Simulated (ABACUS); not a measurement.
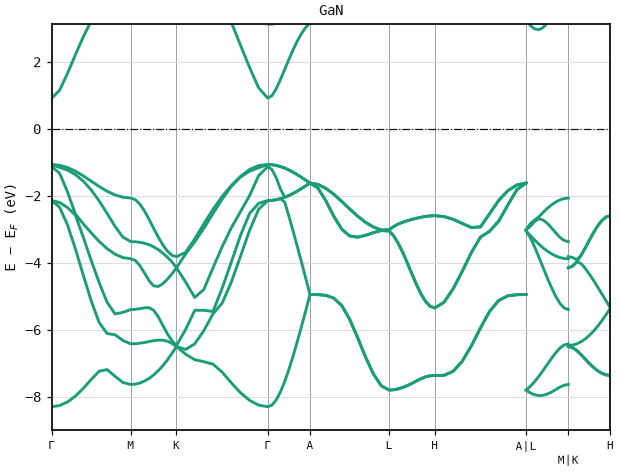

Band structure. Energies are counted from the Fermi level.

What lattice type does the k path imply?

Answer. A hexagonal (primitive) lattice: the path Γ–M–K–Γ–A–L–H–A|L–M|K–H runs through the special points of its Brillouin zone.

Calculation on wurtzite GaN, space group P6_3mc, 4 atoms in the cell; a = 3.180 Å, c = 5.166 Å (hexagonal axes).

Method: LDA, GBRV ultrasoft 1.5 LDA, no spin polarisation, no spin-orbit coupling, 544 eV cutoff, Fermi-Dirac smearing of 0.05 eV (ABACUS 3.10.1).

Metal, semiconductor or insulator, and what is the gap?

Answer. A semiconductor. The gap along this path is 1.98 eV and direct: both edges lie at Γ.

The density is read from an earlier self-consistent run, whose mesh may be coarse. LDA, GGA and most meta-GGA functionals understate gaps.

The ABACUS run behind this (4 atoms in its input, one SCF iteration) took 3.8 s of wall time on 4 MPI ranks of Intel Xeon 6975P-C (Granite Rapids). Command: `OMP_NUM_THREADS=1 mpirun -np 4 abacus > log`. The host was shared with other jobs.
